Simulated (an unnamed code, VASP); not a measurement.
## Cross-check of ZrSiS between VASP and the unnamed code

Aim: how closely do two programs agree when they are given the same cell, functional and k mesh?

Program: the unnamed code. Level of theory: plane waves, with VASP 6.6.1 beside it; single point at PBEsol and zone-centre phonons at PBE. Results are calculated unless marked as measured.

## Step 1: The structure

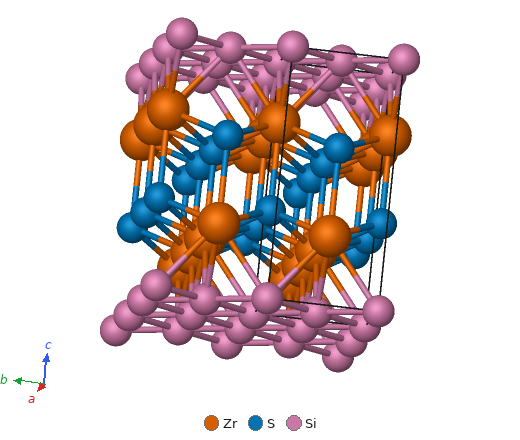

The starting structure, seen from a free direction (zirconium orange, sulfur blue, silicon pink). 3×2×1 cells are drawn. Some periodic images of atoms are drawn too.

As a file:

```cif
data_structure
_symmetry_space_group_name_H-M 'P4/nmm:1'
_symmetry_Int_Tables_number 129
_cell_length_a 3.5440
_cell_length_b 3.5440
_cell_length_c 8.0550
_cell_angle_alpha 90.000
_cell_angle_beta 90.000
_cell_angle_gamma 90.000
_cell_volume 101.17
loop_
_atom_site_label
_atom_site_type_symbol
_atom_site_symmetry_multiplicity
_atom_site_Wyckoff_symbol
_atom_site_fract_x
_atom_site_fract_y
_atom_site_fract_z
_atom_site_occupancy
Zr1 Zr 2 c 0.50000 0.00000 0.72750 1
S1 S 2 c 0.50000 0.00000 0.37800 1
Si1 Si 2 a 0.50000 0.50000 0.00000 1
```

## Step 2: unnamed code: single point, PBEsol

The unnamed code runs on its default PAW (the set named soft_2) files.

With cell and atoms fixed, the geometry can't cause a difference; cores, projectors, grids and the points listed under the comparison can.

Contents of input.yaml:

```yaml
crystal:
  lattice:
    - [3.544, 0.0, 0.0]
    - [0.0, 3.544, 0.0]
    - [0.0, 0.0, 8.055]
  atoms:
    - { symbol: Zr, position: [0.5, 0.0, 0.7275] }
    - { symbol: Zr, position: [0.0, 0.5, 0.2725] }
    - { symbol: S, position: [0.5, 0.0, 0.378] }
    - { symbol: S, position: [0.0, 0.5, 0.622] }
    - { symbol: Si, position: [0.5, 0.5, 0.0] }
    - { symbol: Si, position: [0.0, 0.0, 0.0] }
hamiltonian:
  xc: pbesol
  pseudopotentials: { kind: paw }
kpoints:
  mp_grid: { grid: [6, 6, 4] }
scf:
  occupations: { method: gaussian, width: 0.05 }
  n_extra_bands: 5
output:
  forces: true
  stress: true
  eigenvalues: true
  write_density: true
  write_potential: true
  elf: true
  volumetric_format: npy
```

Started as:

```
$ dft run input.yaml --threads 4 --pin off --max-ram 9216MiB --backend cpu --events-out ev --progress --plain --runs-dir out
```

Numbers of over 12 decimals in the logs are rounded to 6 here.

Log:

```text
scf.n_extra_bands = 5 over 22 filled bands (N_el = 44.0): the run solves 27 bands
Engine: dft, aarch64-unknown-linux-gnu
Pseudopotentials: kind: paw
Pseudopotential: Zr, paw, valence charge 12, recommended cutoff 420 eV (normal), Zr.paw
Pseudopotential: S, paw, valence charge 6, recommended cutoff 420 eV (normal), S.paw
Pseudopotential: Si, paw, valence charge 4, recommended cutoff 420 eV (normal), Si.paw
Functional definition: PBEsol
  exchange = pbesol_x
  correlation = pbesol_c
Crystal: 6 atoms, lattice volume = 101.170 Å³
Basis set: ecut = 420 eV, 1959 PW (Γ), exchange–correlation on 48×48×108 points (8 copies of the dense FFT grid, shifted against one another)
Bands: 27, of which v1, the nominal top of the filled ones, is band 22 counted from 1 (21 counted from 0)
Symmetry: 16 space group operations
Space group: P4/nmm (ITA 129), of the structure as read, at distance tolerance 4.7e-5 Å
k-points: 30 of 144
Non-local potential: Zr, projectors of the file, l = 0: 3, l = 1: 2, l = 2: 2, l = 3: 2
Non-local potential: S, projectors of the file, l = 0: 2, l = 1: 2, l = 2: 2
Non-local potential: Si, projectors of the file, l = 0: 2, l = 1: 2, l = 2: 2
PAW form: soft (Blöchl's): semilocal exchange-correlation on the pseudo side does not see the compensation charge
PAW frozen core: Zr, regenerated for the run's functional, and the local potential with it (the file was generated under x = pbe(κ = 0.804, μ = 0.219515), c = pbe(β = 0.066725))
PAW frozen core: S, regenerated for the run's functional, and the local potential with it (the file was generated under x = pbe(κ = 0.804, μ = 0.219515), c = pbe(β = 0.066725))
PAW frozen core: Si, regenerated for the run's functional, and the local potential with it (the file was generated under x = pbe(κ = 0.804, μ = 0.219515), c = pbe(β = 0.066725))
PAW one-centre angular grid: Zr, 590 points (default); XC on 64 Gauss nodes
PAW one-centre angular grid: S, 110 points (default); XC on 64 Gauss nodes
PAW one-centre angular grid: Si, 110 points (default); XC on 64 Gauss nodes
Initial density: superposition of atomic densities (neutral atoms: chi_scale 0, normalization atom), corrected by the library's trained network
Initial wavefunctions: pseudopotential atomic-orbital guess
Functional: x = pbesol(κ = 0.804, μ = 0.123457), c = pbesol(β = 0.046)
SCF iter   1: F=—  HF=-11278.098521 eV  |F-HF|=—  |Δ(HF+E_count)|=         —  Δρ=5.64e-3  dr2=4.75e-2  ethr=1.77e-3  ⟨swp⟩=5.9  Hψ=3832  notcnv=0
preconditioner: auto → Resta (q_TF=auto, 2.375 Å⁻¹)  ε∞=7.9  [insulator: Δε(μ)=0.132 eV  Ē_g=7.446 eV  σ=0.050 eV  W_gap=0.94  n_scr=26 (ndim 8)  ℏωp=19.5 eV  f_vac=0.000  D(μ)=0.23/eV (n_scr^D=0)  ε∞_Penn≈7.9]
SCF iter   2: F=—  HF=-11278.091277 eV  |F-HF|=—  |Δ(HF+E_count)|=   7.24e-3  Δρ=2.53e-3  dr2=4.43e-3  ethr=1.08e-4  ⟨swp⟩=2.5  Hψ=1407  notcnv=0  defer=9
SCF iter   3: F=—  HF=-11278.091605 eV  |F-HF|=—  |Δ(HF+E_count)|=   3.28e-4  Δρ=9.09e-4  dr2=5.71e-4  ethr=1.01e-5  ⟨swp⟩=2.8  Hψ=1264  notcnv=0  defer=10
SCF iter   4: F=—  HF=-11278.091679 eV  |F-HF|=—  |Δ(HF+E_count)|=   7.44e-5  Δρ=1.07e-4  dr2=8.54e-6  ethr=1.30e-6  ⟨swp⟩=3.0  Hψ=1459  notcnv=0  defer=10
SCF iter   5: F=—  HF=-11278.091839 eV  |F-HF|=—  |Δ(HF+E_count)|=   1.60e-4  Δρ=3.09e-5  dr2=7.75e-7  ethr=1.94e-8  ⟨swp⟩=2.1  Hψ=1142  notcnv=0  defer=10
SCF iter   6: F=-11278.091840 eV  HF=-11278.091840 eV  |F-HF|=4.06e-9  |Δ(HF+E_count)|=   1.98e-7  Δρ=5.41e-6  dr2=2.66e-8  ethr=2.27e-10  ⟨swp⟩=11.8  Hψ=5851  notcnv=0
SCF 1 converged in 6 iterations: F = -11278.091840 eV  dr2 = 2.66e-8
  greatest PAW one-centre occupation: 0.996 electrons in one spin orbital (limit 2), on the Zr atom at site 1 (counted from 0), in its partial waves of l = 0
SCF converged after 6 iterations
Free energy (F): -11278.091840 eV
Harris-Foulkes:  -11278.091840 eV  (|F-HF|=4.06e-9)
Internal energy: -11278.091397 eV  (E = F + TS)
E sigma→0 (E₀):  -11278.091618 eV
Entropy (-TS):   -0.000442 eV (-0.074 meV/atom)
Fermi energy:    12.741796 eV
--- Per-component energies (eV) ---
  E_band       = -128.913132
  E_kinetic    = 968.450189
  E_local      = -1612.001107  (includes V_loc(G=0)·N_el)
  E_nonlocal   = 269.107521
  E_hartree    = 540.014922
  E_xc         = -628.789965
  E_vxc        = -657.463893  (∫ρ·V_xc dr)
  E_paw        = -7965.709627  (= ΣΔE_a)
  E_vpaw       = -177.038310  (= ΣTr[D̂ρ^β])
  E_aug_tail   = 0.000061  (compensation charges beyond the density's cutoff)
  E_ewald      = -2849.681852
  E_core_change = 0.518461  (= ΣΔE_core)
  E_smearing   = -0.000442  (= −TS)
  E_closure    = -0.000000  (closes the sum)
  Σ components = -11278.091840   (vs F -11278.091840, Δ=0.00e0)
--- Forces (eV/Å), atoms counted from 1 ---
  atom   1  Zr     0.00000000     0.00000000     0.22992398
  atom   2  Zr     0.00000000     0.00000000    -0.22992398
  atom   3  S      0.00000000     0.00000000     0.07902148
  atom   4  S      0.00000000     0.00000000    -0.07902148
  atom   5  Si     0.00000000     0.00000000    -0.00000000
  atom   6  Si     0.00000000     0.00000000    -0.00000000
  max |Σ_I F_I| component: 2.95e-17 eV/Å
--- Stress (GPa, compression-positive) ---
       -2.259474       0.000000       0.000000
        0.000000      -2.259474       0.000000
        0.000000       0.000000      -2.774494
  P = ⅓ Tr σ = -2.4311 GPa (-24.311 kbar)
--- Band table (eV; the first three rows and the last of 30) ---
  k-point 0: bands = [... 18 lower, 10.4400, 10.5657, 10.5657, 11.5203, 12.9932, 13.4372, 13.9311, 13.9621, ... 1 higher]
  k-point 1: bands = [... 18 lower, 10.3055, 10.5980, 10.5980, 10.8687, 13.2767, 13.6522, 13.9566, 14.0623, ... 1 higher]
  k-point 2: bands = [... 18 lower, 10.0968, 10.1473, 10.6222, 10.6222, 13.8911, 13.9890, 13.9940, 14.1046, ... 1 higher]
  k-point 29: bands = [... 18 lower, 9.0340, 9.0340, 10.5191, 10.5191, 13.9296, 13.9296, 15.6268, 15.6268, ... 1 higher]
```

Run time: 1.9 s. Hardware: 4 threads of Arm Neoverse V1, shared host; peak memory 0.44 GiB.

The column dr2 measures how far the density is from self-consistency, as an energy; F and HF (Harris–Foulkes) agree once it is small.

The run ends at a pressure of -2.43 GPa, with forces up to 0.23 eV/Å.

## Step 3: VASP: single point, PBEsol

The same cell, functional, mesh and smearing now go to VASP, with its own data sets and cutoff.

Lines of VASP's logs that name or quote its potential files are left out.

Contents of INCAR:

```
SYSTEM = ZrSiS
PREC = Accurate
ENCUT = 400
EDIFF = 1E-05
NELM = 100
ISMEAR = 0
SIGMA = 0.05
LREAL = .FALSE.
ALGO = Normal
GGA = PS
NBANDS = 28
LASPH = .TRUE.
LORBIT = 11
LWAVE = .FALSE.
LCHARG = .FALSE.
KPAR = 8
```

Contents of POSCAR:

```
ZrSiS
1.0
    3.5440000000      0.0000000000      0.0000000000
    0.0000000000      3.5440000000      0.0000000000
    0.0000000000      0.0000000000      8.0550000000
Zr S Si
2 2 2
Direct
    0.5000000000      0.0000000000      0.7275000000
    0.0000000000      0.5000000000      0.2725000000
    0.5000000000      0.0000000000      0.3780000000
    0.0000000000      0.5000000000      0.6220000000
    0.5000000000      0.5000000000      0.0000000000
    0.0000000000      0.0000000000      0.0000000000
```

Contents of KPOINTS:

```
Automatic mesh
0
Gamma
6 6 4
0 0 0
```

Potentials, in the order of the species: Zr_sv, S and Si (PBE family, release 64).

Started as:

```
$ mpirun -np 8 vasp_std
```

Log:

```text
[banner, memory and clock lines left out]
running    8 mpi-ranks, on    1 nodes
 distrk:  each k-point on    1 cores,    8 groups
 distr:  one band on    1 cores,    1 groups

 POSCAR found type information on POSCAR ZrS Si
 POSCAR found :  3 types and       6 ions
|                                                                             |
|           W    W    AA    RRRRR   N    N  II  N    N   GGGG   !!!           |
|           W    W   A  A   R    R  NN   N  II  NN   N  G    G  !!!           |
|           W    W  A    A  R    R  N N  N  II  N N  N  G       !!!           |
|           W WW W  AAAAAA  RRRRR   N  N N  II  N  N N  G  GGG   !            |
|           WW  WW  A    A  R   R   N   NN  II  N   NN  G    G                |
|           W    W  A    A  R    R  N    N  II  N    N   GGGG   !!!           |
|                                                                             |
|     For optimal performance we recommend to set                             |
|       NCORE = 2 up to number-of-cores-per-socket                            |
|     NCORE specifies how many cores store one orbital (NPAR=cpu/NCORE).      |
|     This setting can greatly improve the performance of VASP for DFT.       |
|     The default, NCORE=1 might be grossly inefficient on modern             |
|     multi-core architectures or massively parallel machines. Do your        |
|     Unfortunately you need to use the default for GW and RPA                |
|     calculations (for HF NCORE is supported but not extensively tested      |
|     yet).                                                                   |
|                                                                             |

|                                                                             |
|               ----> ADVICE to this user running VASP <----                  |
|                                                                             |
|     You enforced a specific xc type in the INCAR file but a different       |
|     [... a line on the potential file left out ...]
|     I HOPE YOU KNOW WHAT YOU ARE DOING!                                     |
|                                                                             |

 LDA part: xc-table for (Slater+PW92), standard interpolation
 POSCAR, INCAR and KPOINTS ok, starting setup
 FFT: planning ... GRIDC
 FFT: planning ... GRID_SOFT
 FFT: planning ... GRID
 WAVECAR not read
 entering main loop
       N       E                     dE             d eps       ncg     rms          rms(c)
DAV:   1     0.278718467851E+03    0.27872E+03   -0.19189E+04  1688   0.121E+03
DAV:   2    -0.254036574998E+02   -0.30412E+03   -0.29695E+03  2088   0.332E+02
DAV:   3    -0.480523822810E+02   -0.22649E+02   -0.22486E+02  2780   0.728E+01
DAV:   4    -0.493188996043E+02   -0.12665E+01   -0.12649E+01  2412   0.161E+01
DAV:   5    -0.493664095513E+02   -0.47510E-01   -0.47502E-01  2468   0.264E+00    0.232E+01
DAV:   6    -0.464490382410E+02    0.29174E+01   -0.12629E+01  2000   0.158E+01    0.102E+01
DAV:   7    -0.464539613011E+02   -0.49231E-02   -0.10341E+00  2592   0.433E+00    0.444E+00
DAV:   8    -0.464374170876E+02    0.16544E-01   -0.79957E-02  2132   0.150E+00    0.418E-01
DAV:   9    -0.464364385393E+02    0.97855E-03   -0.10392E-02  2472   0.448E-01    0.230E-01
DAV:  10    -0.464364924561E+02   -0.53917E-04   -0.13308E-03  2156   0.251E-01    0.578E-02
DAV:  11    -0.464364998463E+02   -0.73902E-05   -0.92258E-05  2256   0.630E-02
   1 F= -.46436500E+02 E0= -.46436276E+02  d E =-.446716E-03
```

OUTCAR, selected parts (step 3):

```text
ion  position               nearest neighbor table
   1  0.500  0.000  0.727-   4 2.65   4 2.65   4 2.65   4 2.65   3 2.82   5 2.82   6 2.82   6 2.82
                             5 2.82
   2  0.000  0.500  0.273-   3 2.65   3 2.65   3 2.65   3 2.65   4 2.82   6 2.82   6 2.82   5 2.82
                             5 2.82
   3  0.500  0.000  0.378-   2 2.65   2 2.65   2 2.65   2 2.65   1 2.82
   4  0.000  0.500  0.622-   1 2.65   1 2.65   1 2.65   1 2.65   2 2.82
   5  0.500  0.500  0.000-   6 2.51   6 2.51   6 2.51   6 2.51   2 2.82   2 2.82   1 2.82   1 2.82

  LATTYP: Found a simple tetragonal cell.
 ALAT       =     3.5440000000
 C/A-ratio  =     2.2728555305

 Subroutine GETGRP returns: Found 16 space group operations
 (whereof  8 operations were pure point group operations)

The static configuration has the point symmetry D_2d.
 The point group associated with its full space group is D_4h.

 Found     30 irreducible k-points:

   k-points           NKPTS =     30   k-points in BZ     NKDIM =     30   number of bands    NBANDS=     28

   dimension x,y,z NGX =    24 NGY =   24 NGZ =   54
   dimension x,y,z NGXF=    48 NGYF=   48 NGZF=  108

   ENCUT  =  400.0 eV  29.40 Ry    5.42 a.u.   5.78  5.78 13.14*2*pi/ulx,y,z

   NELECT =      44.0000    total number of electrons

 k-points in reciprocal lattice and weights: Automatic mesh
   0.00000000  0.00000000  0.00000000       0.007
   0.16666667  0.00000000  0.00000000       0.028
   0.33333333  0.00000000  0.00000000       0.028
   0.50000000  0.00000000  0.00000000       0.014
   0.16666667  0.16666667  0.00000000       0.028
   0.33333333  0.16666667  0.00000000       0.056
   0.50000000  0.16666667  0.00000000       0.028
   0.33333333  0.33333333  0.00000000       0.028
   0.50000000  0.33333333  0.00000000       0.028
[...]
0.50000000  0.33333333  0.50000000       0.028
   0.50000000  0.50000000  0.50000000       0.007

 average (electrostatic) potential at core
       1 -74.2693       2 -74.2693       3 -82.5572       4 -82.5572       5 -79.2909
       6 -79.2909

 E-fermi :   9.8146

 k-point     1 :       0.0000    0.0000    0.0000
  band No.  band energies     occupation
    ...
     18       7.2943      2.00000
     19       7.5113      2.00000
     20       7.6355      2.00000
     21       7.6355      2.00000
     22       8.5873      2.00000
     23      10.0649      0.00000
     24      10.5202      0.00000
     25      11.0112      0.00000
     26      11.0332      0.00000
     27      11.0332      0.00000
    ...

 k-point     2 :       0.1667    0.0000    0.0000
  band No.  band energies     occupation
    ...
     18       7.0389      2.00000
     19       7.4299      2.00000
     20       8.0700      2.00000
     21       8.3001      2.00000
     22       8.7027      2.00000
     23      10.4095      0.00000
     24      10.5053      0.00000
     25      10.5492      0.00000
     26      11.3717      0.00000
     27      11.8510      0.00000
    ...

 k-point     3 :       0.3333    0.0000    0.0000
  band No.  band energies     occupation
    ...
     18       6.2804      2.00000
     19       8.0600      2.00000
     20       8.2467      2.00000
     21       8.3271      2.00000
     22       9.4051      2.00000
     23      10.2980      0.00000
     24      10.6824      0.00000
     25      11.2137      0.00000
     26      11.8143      0.00000
     27      11.9172      0.00000
    ...

  Total       -1.3805791     -1.3805791     -1.7011670      0.0000000     -0.0000000      0.0000000
  in kB      -21.8634605    -21.8634605    -26.9404323      0.0000000     -0.0000000      0.0000000
  external PRESSURE =     -23.5557844 kB  Pullay stress =       0.0000000 kB

  energy-cutoff  :      400.00
  volume of cell :      101.17
      direct lattice vectors                 reciprocal lattice vectors
     3.544000000  0.000000000  0.000000000     0.282167043  0.000000000  0.000000000
     0.000000000  3.544000000  0.000000000     0.000000000  0.282167043  0.000000000
     0.000000000  0.000000000  8.055000000     0.000000000  0.000000000  0.124146493

 POSITION                                       TOTAL-FORCE (eV/Angst)
 -----------------------------------------------------------------------------------
      1.77200      0.00000      5.86001         0.000000      0.000000      0.231914
      0.00000      1.77200      2.19499         0.000000     -0.000000     -0.231914
      1.77200      0.00000      3.04479         0.000000      0.000000      0.081318
      0.00000      1.77200      5.01021         0.000000     -0.000000     -0.081318
      1.77200      1.77200      0.00000        -0.000000      0.000000      0.000000
      0.00000      0.00000      0.00000         0.000000      0.000000      0.000000
 -----------------------------------------------------------------------------------
    total drift:                                0.000000      0.000000     -0.000000

  FREE ENERGIE OF THE ION-ELECTRON SYSTEM (eV)
  ---------------------------------------------------
  free  energy   TOTEN  =       -46.4364998463 eV

  energy  without entropy=      -46.4360531307  energy(sigma->0) =      -46.43627649

 total charge
# of ion       s       p       d       tot
------------------------------------------
    1        2.150   5.989   1.646   9.784
    2        2.150   5.989   1.646   9.784
    3        1.320   2.416   0.000   3.735
    4        1.320   2.416   0.000   3.735
    5        0.751   0.916   0.000   1.668
    6        0.751   0.916   0.000   1.668
--------------------------------------------------
tot          8.441  18.642   3.291  30.375

[... 3 further parts left out ...]
```

The run ends at a pressure of -2.36 GPa, with forces up to 0.23 eV/Å.

## Step 4: Differences

Known differences besides the PAW data sets themselves: the cutoff is 420 eV in the unnamed code and 400 eV in VASP; the unnamed code makes its cores anew for this functional, VASP keeps those of its PBE data sets. Total energies have different zeros and are not compared.

Both answers:

| quantity | unnamed code | VASP | difference |
| --- | --- | --- | --- |
| pressure (GPa) | -2.43 | -2.36 | -0.08 |

Forces (eV/Å; atoms numbered as in POSCAR):

```
atom       unnamed x, y, z          VASP x, y, z
 Zr1   0.000, 0.000, 0.230   0.000, 0.000, 0.232
 Zr2  0.000, 0.000, -0.230  0.000, 0.000, -0.232
  S3   0.000, 0.000, 0.079   0.000, 0.000, 0.081
  S4  0.000, 0.000, -0.079  0.000, 0.000, -0.081
 Si5   0.000, 0.000, 0.000   0.000, 0.000, 0.000
 Si6   0.000, 0.000, 0.000   0.000, 0.000, 0.000
```

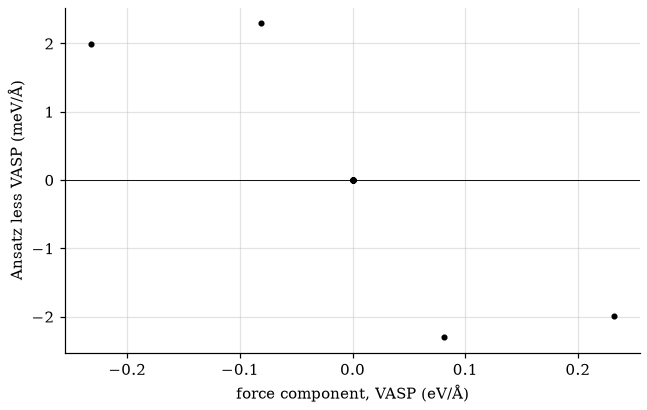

Difference of the force components against their size.

The forces differ by 1.0 meV/Å r.m.s., which is 1.2 % of the r.m.s. force of 0.08 eV/Å (both taken over all components). The unnamed code's pressure holds a Pulay correction of 0.03 GPa; VASP's holds none.

## Step 5: Further runs

An all-electron run, which needs no data sets, serves as referee.

```
                              run  r.m.s. force difference (meV/Å)
                         as above                              1.0
The unnamed code's all-electron LAPW method                             0.64
```

The further unnamed-code run took 14 s on 4 threads of Arm Neoverse V1, shared host.

(Continued in part 2 of 2.)

[Lines on the potential files, build, host, timing and source positions are cut from VASP's logs without a mark.]

[Logs are printed without paths, hosts, clocks, repeated set-up lines and the standing remarks that a program may print on its own settings, such as how far it seeks lower states.]

[Hosts, paths, dates, database ids (printed as entryN), source tags and the programs' standing remarks are cut or masked in the printed files.]
